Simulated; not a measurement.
# Si on the Al site in AlP: how the atoms around it move

Si on the Al site in AlP, a crystal with space group F4̄3m: neutral, in a supercell of 54 atoms whose total spin moment was set to 1 μB. The atoms were relaxed with r²SCAN.

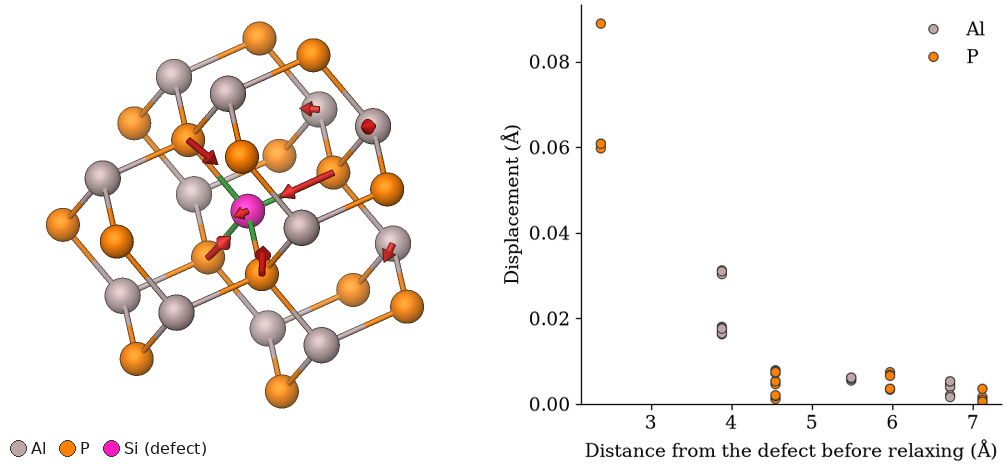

Left: the surroundings of the defect before relaxing, with arrows 17 times as long as the displacements. Right: how far each other atom moves.

The nearest neighbours of the Si atom are four P. Their distance from it shrinks from 2.37 to 2.31 Å on average. The largest displacement of another atom is 0.09 Å; beyond 5.8 Å, half the shortest distance between a defect and its periodic image, no atom moves by more than 0.01 Å.

The run (relaxation of atoms, r2SCAN, spin-polarised, Al26SiP27, 54 atoms, k-mesh 2×2×2, cutoff 500 eV) took 8.9 min on 4 threads of Arm Neoverse V2, shared host.
